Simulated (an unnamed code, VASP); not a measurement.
# Mg3Sb2: VASP beside the unnamed code

Aim: how closely do two programs agree when they are given the same cell, functional and k mesh? The cell comes out of the VASP series on this material, whose earlier steps may have relaxed, scaled or displaced it; both programs get it as it stands.

Calculated with the unnamed code; plane waves, with VASP 6.6.1 beside it; relaxation of cell and atoms at PBEsol with D3(BJ) and relaxation of cell and atoms at r2SCAN with rVV10.

## 1. The structure

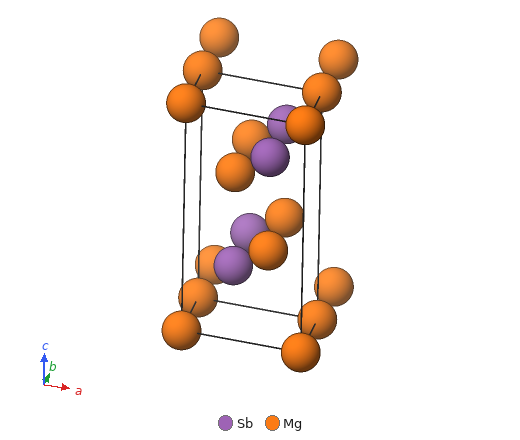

The cell as given, slightly off an axis (antimony purple, magnesium orange). 1×2×1 cells are drawn. Some periodic images of atoms are drawn too.

As a file:

```cif
data_structure
_symmetry_space_group_name_H-M 'P-3m1'
_symmetry_Int_Tables_number 164
_cell_length_a 4.4881
_cell_length_b 4.4881
_cell_length_c 7.0628
_cell_angle_alpha 90.000
_cell_angle_beta 90.000
_cell_angle_gamma 120.000
_cell_volume 123.20
loop_
_atom_site_label
_atom_site_type_symbol
_atom_site_symmetry_multiplicity
_atom_site_Wyckoff_symbol
_atom_site_fract_x
_atom_site_fract_y
_atom_site_fract_z
_atom_site_occupancy
Sb1 Sb 2 d 0.66667 0.33333 0.77855 1
Mg1 Mg 2 d 0.66667 0.33333 0.36814 1
Mg2 Mg 1 a 0.00000 0.00000 0.00000 1
```

## 2. The unnamed code: relaxation of cell and atoms, PBEsol with D3(BJ)

The unnamed code runs on its default PAW (the set named soft_2) files.

The relaxed volume is the usual yardstick between codes: its relative difference is about their pressure difference at one cell divided by the bulk modulus.

input.yaml

```yaml
crystal:
  lattice:
    - [4.4880548494, 0.0, 0.0]
    - [-2.2440274248, 3.8867695132, 0.0]
    - [0.0, 0.0, 7.062770384]
  atoms:
    - { symbol: Sb, position: [0.6666666667, 0.3333333333, 0.7785497487] }
    - { symbol: Sb, position: [0.3333333333, 0.6666666667, 0.2214502513] }
    - { symbol: Mg, position: [0.6666666667, 0.3333333333, 0.3681423738] }
    - { symbol: Mg, position: [0.3333333333, 0.6666666667, 0.6318576262] }
    - { symbol: Mg, position: [0.0, 0.0, 0.0] }
hamiltonian:
  xc: pbesol
  pseudopotentials: { kind: paw }
  dispersion: d3bj
kpoints:
  mp_grid: { grid: [8, 8, 4] }
scf:
  occupations: { method: methfessel_paxton, width: 0.15 }
relax:
  f_tol: 0.01
  max_steps: 60
  cell: { stress_tol: 0.05 }
output:
  forces: true
  stress: true
```

Started as:

```bash
dft run input.yaml --threads 4 --pin off --max-ram 9216MiB --backend cpu --events-out ev --progress --plain --runs-dir out
```

Numbers of over 12 decimals in the logs are rounded to 6 here.

What it wrote:

```text
Engine: dft, aarch64-unknown-linux-gnu
Pseudopotentials: kind: paw
Pseudopotential: Sb, paw, valence charge 15, recommended cutoff 420 eV (normal), Sb.paw
Pseudopotential: Mg, paw, valence charge 10, recommended cutoff 420 eV (normal), Mg.paw
Functional definition: PBEsol
  exchange = pbesol_x
  correlation = pbesol_c
Crystal: 5 atoms, lattice volume = 123.203 Å³
Basis set: ecut = 420 eV, 2417 PW (Γ), exchange–correlation on 60×60×96 points (8 copies of the dense FFT grid, shifted against one another)
Bands: 36, of which v1, the nominal top of the filled ones, is band 30 counted from 1 (29 counted from 0)
Symmetry: 12 space group operations
Space group: P-3m1 (ITA 164), of the structure as read, at distance tolerance 5.0e-5 Å
k-points: 35 of 256
Non-local potential: Sb, projectors of the file, l = 0: 2, l = 1: 2, l = 2: 2, l = 3: 2
Non-local potential: Mg, projectors of the file, l = 0: 3, l = 1: 2, l = 2: 1
PAW form: soft (Blöchl's): semilocal exchange-correlation on the pseudo side does not see the compensation charge
PAW frozen core: Sb, regenerated for the run's functional, and the local potential with it (the file was generated under x = pbe(κ = 0.804, μ = 0.219515), c = pbe(β = 0.066725))
PAW frozen core: Mg, regenerated for the run's functional, and the local potential with it (the file was generated under x = pbe(κ = 0.804, μ = 0.219515), c = pbe(β = 0.066725))
PAW one-centre angular grid: Sb, 590 points (default); XC on 64 Gauss nodes
PAW one-centre angular grid: Mg, 110 points (default); XC on 64 Gauss nodes
Initial density: superposition of atomic densities (neutral atoms: chi_scale 0, normalization atom), corrected by the library's trained network
Initial wavefunctions: pseudopotential atomic-orbital guess
Functional: x = pbesol(κ = 0.804, μ = 0.123457), c = pbesol(β = 0.046)
SCF iter   1: F=—  HF=-18555.963590 eV  |F-HF|=—  |Δ(HF+E_count)|=         —  Δρ=3.32e-3  dr2=1.22e-2  ethr=1.77e-3  ⟨swp⟩=7.9  Hψ=5730  notcnv=0
preconditioner: auto → Resta (q_TF=auto, 2.420 Å⁻¹)  ε∞=4.3  [insulator: Δε(μ)=0.234 eV  Ē_g=7.389 eV  σ=0.150 eV  W_gap=0.97  n_scr=34 (ndim 8)  ℏωp=13.4 eV  f_vac=0.021  D(μ)=0.23/eV (n_scr^D=0)  ε∞_Penn≈4.3]
SCF iter   2: F=—  HF=-18555.959585 eV  |F-HF|=—  |Δ(HF+E_count)|=   4.00e-3  S|Δr|=    0.00e0  Δρ=1.74e-3  dr2=4.14e-3  ethr=2.03e-5  ⟨swp⟩=2.4  Hψ=2385  notcnv=0  defer=2
SCF iter   3: F=—  HF=-18555.959148 eV  |F-HF|=—  |Δ(HF+E_count)|=   4.37e-4  S|Δr|=    0.00e0  Δρ=3.71e-4  dr2=2.82e-4  ethr=6.89e-6  ⟨swp⟩=2.7  Hψ=2171  notcnv=0  defer=2
SCF iter   4: F=—  HF=-18555.959157 eV  |F-HF|=—  |Δ(HF+E_count)|=   8.91e-6  S|Δr|=    0.00e0  Δρ=1.43e-4  dr2=4.84e-5  ethr=4.70e-7  ⟨swp⟩=2.0  Hψ=1841  notcnv=0  defer=2
SCF iter   5: F=—  HF=-18555.959138 eV  |F-HF|=—  |Δ(HF+E_count)|=   1.92e-5  S|Δr|=    0.00e0  Δρ=3.93e-5  dr2=3.53e-6  ethr=8.07e-8  ⟨swp⟩=2.0  Hψ=1841  notcnv=0  defer=2
SCF iter   6: F=—  HF=-18555.959139 eV  |F-HF|=—  |Δ(HF+E_count)|=   1.23e-6  S|Δr|=    0.00e0  Δρ=1.42e-5  dr2=2.61e-7  ethr=5.88e-9  ⟨swp⟩=3.0  Hψ=2284  notcnv=0  defer=2
SCF iter   7: F=-18555.959139 eV  HF=-18555.959139 eV  |F-HF|=9.32e-9  |Δ(HF+E_count)|=   3.10e-8  S|Δr|=    0.00e0  Δρ=3.54e-6  dr2=2.69e-8  ethr=1.67e-10  ⟨swp⟩=5.0  Hψ=4280  notcnv=0
SCF 1 converged in 7 iterations: F = -18555.959139 eV  dr2 = 2.69e-8
  greatest PAW one-centre occupation: 1.000 electrons in one spin orbital (limit 2), on the Mg atom at site 3 (counted from 0), in its partial waves of l = 0
relax step   1: F+E_penalty+E_count = -18555.95913934 eV  Δ(F+E_penalty+E_count) = +0.000e0 eV  max|allowed force component| = 2.670e-2 eV/Å  Δτ_max = 0.0000 Å  P = -0.168 GPa  Ω = 123.203 Å³  (7 SCF iters, dr2 threshold 1.00e-7 eV, accepted)
[...]
relax step   2: F+E_penalty+E_count = -18555.95932731 eV  Δ(F+E_penalty+E_count) = -1.880e-4 eV  max|allowed force component| = 2.756e-2 eV/Å  Δτ_max = 0.0063 Å  P = +0.075 GPa  Ω = 122.712 Å³  energy of the carried Pulay correction = +5.273e-5 eV  (5 SCF iters, dr2 threshold 9.21e-8 eV, accepted)
[...]
relax step   3: F+E_penalty+E_count = -18555.95945009 eV  Δ(F+E_penalty+E_count) = -1.228e-4 eV  max|allowed force component| = 9.251e-4 eV/Å  Δτ_max = 0.0036 Å  P = +0.003 GPa  Ω = 122.832 Å³  energy of the carried Pulay correction = +3.985e-5 eV  (4 SCF iters, dr2 threshold 4.75e-8 eV, accepted)
[...]
relax step   4: F+E_penalty+E_count = -18555.95940894 eV  Δ(F+E_penalty+E_count) = +4.114e-5 eV  max|allowed force component| = 9.473e-4 eV/Å  Δτ_max = 0.0000 Å  P = +0.003 GPa  Ω = 122.832 Å³  stress off target by 1.30e-2 GPa  SCF on the basis re-selected at this cell (its energy is not comparable with the rows above)  (5 SCF iters)
basis re-selected at this cell: Δ(F+E_penalty+E_count) = +4.114e-5 eV, ΔP = +0.000 GPa vs the last step (what re-selecting the basis moved, of the pressure what is left beyond the Pulay correction that the steps carried, after the strain that the cell walked since its last selection, with what the two solves' SCF thresholds leave and, on support functions, any second-order correction that the steps lacked; it is no m [...]
SCF converged after 5 iterations
Stability not checked: this state was not tested for a lower state beside it, because cold or Methfessel-Paxton smearing, or corrected tetrahedra, fill the levels in a way that the test cannot read (fill_not_monotonic; see scf.lower_state_search)
Free energy (F): -18555.959409 eV
Harris-Foulkes:  -18555.959409 eV  (|F-HF|=2.91e-11)
Internal energy: -18555.960407 eV  (E = F + TS)
E sigma→0 (E₀):  -18555.959658 eV
Entropy (-TS):   0.000998 eV (0.200 meV/atom)
Fermi energy:    8.180718 eV
Step filling:    the computed levels leave a gap of 0.2529 eV = 1.7 smearing widths at the electron count; against every level under it full and every level over it empty, smearing changes F+E_penalty+E_count by +0.755 meV and its σ→0 estimate by +0.506 meV
--- Per-component energies (eV) ---
  E_band       = -1386.848630
  E_kinetic    = 647.076571
  E_local      = -8129.355082  (includes V_loc(G=0)·N_el)
  E_nonlocal   = 1019.072712
  E_hartree    = 3229.651581
  E_xc         = -362.755333
  E_vxc        = -307.337545  (∫ρ·V_xc dr)
  E_paw        = -9846.733466  (= ΣΔE_a)
  E_vpaw       = -1075.608129  (= ΣTr[D̂ρ^β])
  E_aug_tail   = -0.000009  (compensation charges beyond the density's cutoff)
  E_ewald      = -5111.990496
  E_disp       = -1.767184  (pairwise vdW)
  E_core_change = 0.840301  (= ΣΔE_core)
  E_smearing   = 0.000998  (= −TS)
  E_closure    = 0.000000  (closes the sum)
  Σ components = -18555.959409   (vs F -18555.959409, Δ=0.00e0)
--- Forces (eV/Å), atoms counted from 1 ---
  atom   1  Sb    -0.00000000     0.00000000    -0.00094731
  atom   2  Sb     0.00000000    -0.00000000     0.00094731
  atom   3  Mg     0.00000000    -0.00000000     0.00042784
  atom   4  Mg     0.00000000     0.00000000    -0.00042784
  atom   5  Mg     0.00000000    -0.00000000     0.00000000
  max |Σ_I F_I| component: 1.39e-17 eV/Å
--- Stress (GPa, compression-positive) ---
       -0.002016       0.000000       0.000000
        0.000000      -0.002016      -0.000000
        0.000000      -0.000000       0.012950
  P = ⅓ Tr σ = 0.0030 GPa (0.030 kbar)
--- Relaxed structure (3 steps of the walk, 3 accepted, 1 SCFs on fresh bases) ---
  F+E_penalty+E_count = -18555.95940894 eV   max|allowed force component| = 9.473e-4 eV/Å   (the final SCF, on the basis selected at the relaxed cell)
  cell:  # Å, volume = 122.8321 Å³
    - [4.484599, 5.76905641722654e-11, 0]
    - [-2.242299, 3.883777, 0]
    - [0, 0, 7.052350]
  atoms:
    - { symbol: Sb, position: [0.666667, 0.333333, 0.778170] }
    - { symbol: Sb, position: [0.333333, 0.666667, 0.221830] }
    - { symbol: Mg, position: [0.666667, 0.333333, 0.367968] }
    - { symbol: Mg, position: [0.333333, 0.666667, 0.632032] }
    - { symbol: Mg, position: [0, 0, 0] }
```

It took 7.5 s on 4 threads of Arm Neoverse V1, shared host; peak memory 0.5 GiB.

## 3. VASP: relaxation of cell and atoms, PBEsol with D3(BJ)

The same cell, functional, mesh and smearing now go to VASP, with its own data sets and cutoff.

Lines of VASP's logs that name or quote its potential files are left out.

INCAR

```
SYSTEM = Mg3Sb2
PREC = Accurate
ENCUT = 450
EDIFF = 1E-06
NELM = 100
ISMEAR = 1
SIGMA = 0.15
LREAL = .FALSE.
ALGO = Normal
GGA = PS
IVDW = 12
NBANDS = 14
LORBIT = 11
LWAVE = .FALSE.
LCHARG = .FALSE.
KPAR = 4
IBRION = 2
NSW = 50
ISIF = 3
EDIFFG = -0.004
```

POSCAR

```
Mg3Sb2
1.0
    4.4880548494      0.0000000000      0.0000000000
   -2.2440274248      3.8867695132      0.0000000000
    0.0000000000      0.0000000000      7.0627703840
Sb Mg
2 3
Direct
    0.6666666667      0.3333333333      0.7785497487
    0.3333333333      0.6666666667      0.2214502513
    0.6666666667      0.3333333333      0.3681423738
    0.3333333333      0.6666666667      0.6318576262
    0.0000000000      0.0000000000      0.0000000000
```

KPOINTS

```
Automatic mesh
0
Gamma
8 8 4
0 0 0
```

PAW data sets: Sb and Mg (PBE family, release 64).

Started as:

```bash
mpirun -np 4 vasp_std
```

What it wrote:

```text
[banner, memory and clock lines left out]
running    4 mpi-ranks, on    1 nodes
 distrk:  each k-point on    1 cores,    4 groups
 distr:  one band on    1 cores,    1 groups

 POSCAR found type information on POSCAR SbMg
 POSCAR found :  2 types and       5 ions
|                                                                             |
|               ----> ADVICE to this user running VASP <----                  |
|                                                                             |
|     You enforced a specific xc type in the INCAR file but a different       |
|     [... a line on the potential file left out ...]
|     I HOPE YOU KNOW WHAT YOU ARE DOING!                                     |
|                                                                             |

 LDA part: xc-table for (Slater+PW92), standard interpolation
 POSCAR, INCAR and KPOINTS ok, starting setup
 FFT: planning ... GRIDC
 FFT: planning ... GRID_SOFT
 FFT: planning ... GRID
 WAVECAR not read
 entering main loop
       N       E                     dE             d eps       ncg     rms          rms(c)
DAV:   1     0.414049996769E+02    0.41405E+02   -0.47667E+03   980   0.768E+02
DAV:   2    -0.133879814946E+02   -0.54793E+02   -0.49820E+02  1220   0.121E+02
DAV:   3    -0.166652016804E+02   -0.32772E+01   -0.31689E+01  1300   0.308E+01
DAV:   4    -0.167155881400E+02   -0.50386E-01   -0.50367E-01  1196   0.417E+00
DAV:   5    -0.167163406264E+02   -0.75249E-03   -0.75241E-03  1280   0.617E-01    0.440E+00
DAV:   6    -0.162345526165E+02    0.48179E+00   -0.53713E-01  1088   0.315E+00    0.269E+00
DAV:   7    -0.161217969238E+02    0.11276E+00   -0.38625E-01  1232   0.272E+00    0.104E+00
DAV:   8    -0.161182669535E+02    0.35300E-02   -0.18003E-02  1100   0.777E-01    0.531E-02
DAV:   9    -0.161181991646E+02    0.67789E-04   -0.63814E-04  1184   0.176E-01    0.489E-02
DAV:  10    -0.161182101715E+02   -0.11007E-04   -0.63446E-05  1238   0.486E-02    0.144E-02
DAV:  11    -0.161182143774E+02   -0.42058E-05   -0.71682E-06  1124   0.158E-02    0.308E-03
DAV:  12    -0.161182143294E+02    0.47944E-07   -0.15827E-06   846   0.693E-03
   1 F= -.17879421E+02 E0= -.17879754E+02  d E =-.178794E+02
 curvature:   0.00 expect dE= 0.000E+00 dE for cont linesearch  0.000E+00
 trial: gam= 0.00000 g(F)=  0.190E-05 g(S)=  0.337E-05 ort = 0.000E+00 (trialstep = 0.100E+01)
 search vector abs. value=  0.527E-05
 reached required accuracy - stopping structural energy minimisation
```

From OUTCAR (step 3):

```text
ion  position               nearest neighbor table
   1  0.667  0.333  0.779-   4 2.79   4 2.79   4 2.79   3 2.90   5 3.03   5 3.03   5 3.03
   2  0.333  0.667  0.221-   3 2.79   3 2.79   3 2.79   4 2.90   5 3.03   5 3.03   5 3.03
   3  0.667  0.333  0.368-   2 2.79   2 2.79   2 2.79   1 2.90   4 3.19   4 3.19   4 3.19
   4  0.333  0.667  0.632-   1 2.79   1 2.79   1 2.79   2 2.90   3 3.19   3 3.19   3 3.19
   5  0.000  0.000  0.000-   1 3.03   2 3.03   1 3.03   2 3.03   1 3.03   2 3.03

  LATTYP: Found a hexagonal cell.
 ALAT       =     4.4880548494
 C/A-ratio  =     1.5736818334

 Subroutine GETGRP returns: Found 12 space group operations
 (whereof 12 operations were pure point group operations)

The static configuration has the point symmetry D_3d.

 Found     35 irreducible k-points:

   k-points           NKPTS =     35   k-points in BZ     NKDIM =     35   number of bands    NBANDS=     14

   dimension x,y,z NGX =    32 NGY =   32 NGZ =   50
   dimension x,y,z NGXF=    64 NGYF=   64 NGZF=  100

   ENCUT  =  450.0 eV  33.07 Ry    5.75 a.u.   7.76  7.76 12.22*2*pi/ulx,y,z

   NELECT =      16.0000    total number of electrons

 k-points in reciprocal lattice and weights: Automatic mesh
   0.00000000  0.00000000  0.00000000       0.004
   0.12500000 -0.00000000  0.00000000       0.023
   0.25000000 -0.00000000  0.00000000       0.023
   0.37500000 -0.00000000  0.00000000       0.023
   0.50000000 -0.00000000  0.00000000       0.012
   0.12500000  0.12500000  0.00000000       0.023
   0.25000000  0.12500000  0.00000000       0.047
   0.37500000  0.12500000  0.00000000       0.047
   0.25000000  0.25000000  0.00000000       0.023
[...]
0.25000000  0.25000000  0.50000000       0.023
   0.37500000  0.25000000  0.50000000       0.023

 average (electrostatic) potential at core
       1 -86.7634       2 -86.7634       3 -36.8569       4 -36.8569       5 -37.4517

 E-fermi :   5.0921

 k-point     1 :       0.0000    0.0000    0.0000
  band No.  band energies     occupation
    ...
      4       3.7172      2.00000
      5       3.7172      2.00000
      6       4.4885      2.00000
      7       4.4885      2.00000
      8       4.9772      1.96194
      9       6.1682     -0.00000
     10       6.2825     -0.00000
     11       7.9593     -0.00000
     12       7.9593     -0.00000
     13       8.7393      0.00000
    ...

 k-point     2 :       0.1250   -0.0000    0.0000
  band No.  band energies     occupation
    ...
      4       2.7342      2.00000
      5       3.3987      2.00000
      6       3.6099      2.00000
      7       4.4957      2.00000
      8       4.8013      2.01938
      9       6.7396     -0.00000
     10       7.0904     -0.00000
     11       7.6229     -0.00000
     12       8.1919      0.00000
     13       8.4745      0.00000
    ...

 k-point     3 :       0.2500   -0.0000    0.0000
  band No.  band energies     occupation
    ...
      4       1.3354      2.00000
      5       2.3567      2.00000
      6       2.9008      2.00000
      7       4.1882      2.00000
      8       4.3061      2.00000
      9       5.9953     -0.00000
     10       7.3406     -0.00000
     11       7.6411     -0.00000
     12       8.1264      0.00000
     13       8.9106      0.00000
    ...

 Edisp (eV)   -1.76121

  Total       0.01128     0.01128    -0.00973    -0.00000     0.00000     0.00000
  in kB       0.14674     0.14674    -0.12651    -0.00000     0.00000     0.00000
  external pressure =        0.06 kB  Pullay stress =        0.00 kB

  energy-cutoff  :      450.00
  volume of cell :      123.20
      direct lattice vectors                 reciprocal lattice vectors
     4.488054849  0.000000000  0.000000000     0.222813676  0.128641536  0.000000000
    -2.244027425  3.886769513  0.000000000     0.000000000  0.257283072  0.000000000
     0.000000000  0.000000000  7.062770384     0.000000000  0.000000000  0.141587500

 POSITION                                       TOTAL-FORCE (eV/Angst)
 -----------------------------------------------------------------------------------
      2.24403      1.29559      5.49872         0.000000      0.000000     -0.003144
     -0.00000      2.59118      1.56405         0.000000     -0.000000      0.003144
      2.24403      1.29559      2.60011        -0.000000     -0.000000      0.003128
     -0.00000      2.59118      4.46267         0.000000     -0.000000     -0.003128
      0.00000      0.00000      0.00000         0.000000     -0.000000      0.000000
 -----------------------------------------------------------------------------------
    total drift:                                0.000000     -0.000000      0.000000

  FREE ENERGIE OF THE ION-ELECTRON SYSTEM (eV)
  ---------------------------------------------------
  free  energy   TOTEN  =       -17.8794210316 eV

  energy  without entropy=      -17.8804201003  energy(sigma->0) =      -17.87975405

 reached required accuracy - stopping structural energy minimisation

 total charge
# of ion       s       p       d       tot
------------------------------------------
    1        1.123   1.445   0.014   2.582
    2        1.123   1.445   0.014   2.582
    3        0.186   0.143   0.026   0.355
    4        0.186   0.143   0.026   0.355
    5        0.152   0.111   0.023   0.286
--------------------------------------------------
tot          2.771   3.286   0.102   6.159

[... 3 further parts left out ...]
```

## 4. Comparison

Known differences besides the PAW data sets themselves: both relaxations stop at a tolerance, which leaves soft axes loose, and VASP keeps its plane-wave basis; the data sets hold 60 valence electrons in the unnamed code (default PAW (the set named soft_2) files) and 16 in VASP; the cutoff is 420 eV in the unnamed code and 450 eV in VASP; the unnamed code makes its cores anew for this functional, VASP keeps those of its PBE data sets; VASP leaves aspherical gradient terms in its spheres out (LASPH is not set), the unnamed code keeps them; the unnamed code adds a Pulay correction to the stress that steers its cell, VASP none. Total energies have different zeros and are not compared.

The two programs side by side:

| quantity | unnamed code | VASP | difference |
| --- | --- | --- | --- |
| volume (Å³) | 122.83 | 123.20 | -0.30 % |
| edge a after relaxation, in the typed setting (Å) | 4.485 | 4.488 | -0.08 % |
| edge c after relaxation, in the typed setting (Å) | 7.052 | 7.063 | -0.15 % |

The walks stopped with 0.00 GPa left in the unnamed code and 0.01 GPa in VASP; each walk ends within a tolerance, so the volume difference is uncertain by about these residues over the bulk modulus, most in soft cells.

[end of part 1 of 2]

[Lines on the potential files, build, host, timing and source positions are cut from VASP's logs without a mark.]

[Logs are printed without paths, hosts, clocks, repeated set-up lines and the standing remarks that a program may print on its own settings, such as how far it seeks lower states.]

[Hosts, paths, dates, database ids (printed as entryN), source tags and the programs' standing remarks are cut or masked in the printed files.]
